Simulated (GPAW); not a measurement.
# The Mg K edge of LiMg beside the emission into the same level

LiMg, hexagonal, space group P6̄m2 (No. 187), a = 3.108 Å and c = 5.025 Å. Nearest to the absorbing atom are six Li at 3.09 Å and six Mg at 3.11 Å. GPAW gave the spectrum, with LDA and dipole transitions into the empty bands. The core level stays filled, so the final states are those of the ground state. Each line is drawn as a Gaussian of 0.9 eV full width that widens to 3.5 eV at 25 eV.

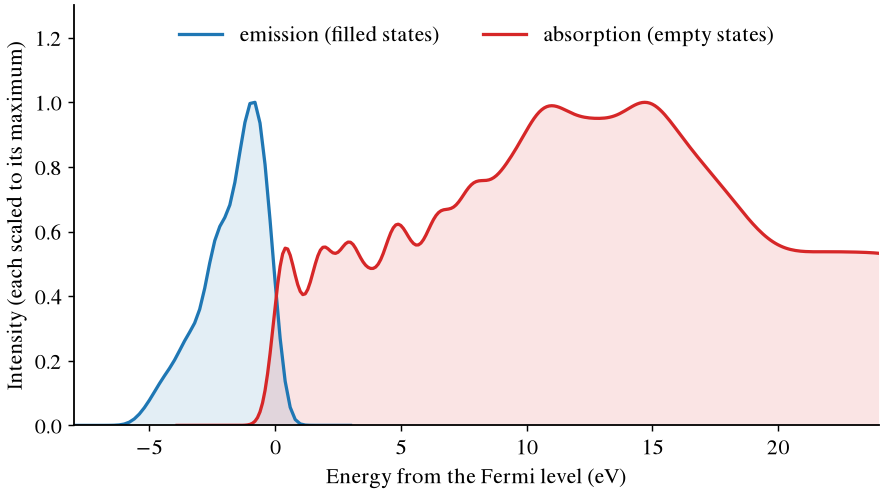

The emission is strongest 0.9 eV below the Fermi level, the absorption 14.7 eV above it. There is no gap on the mesh used, so the filled and empty parts meet. Both parts show the p character at the Mg atom: emission that of the filled bands, absorption that of the empty ones. Such bands belong to the neighbours as well. The missing core hole would change the absorption, in the first few eV most of all. Whether LiMg takes this structure at room conditions isn't tested here.

Unless a measurement is named, the values are calculated.

Measured cost of the runs behind these results (GPAW, LDA, LiMg, 2 atoms, cutoff 500 eV), all on 4 MPI ranks of Arm Neoverse V2, shared host:

| run | k-mesh | spectrum's k-mesh | empty bands | wall time |
| --- | --- | --- | --- | --- |
| SCF | 9×9×5 | – | – | 3.5 s |
| core-level spectrum | 13×13×7 | 11×11×6 | 28 | 47 s |
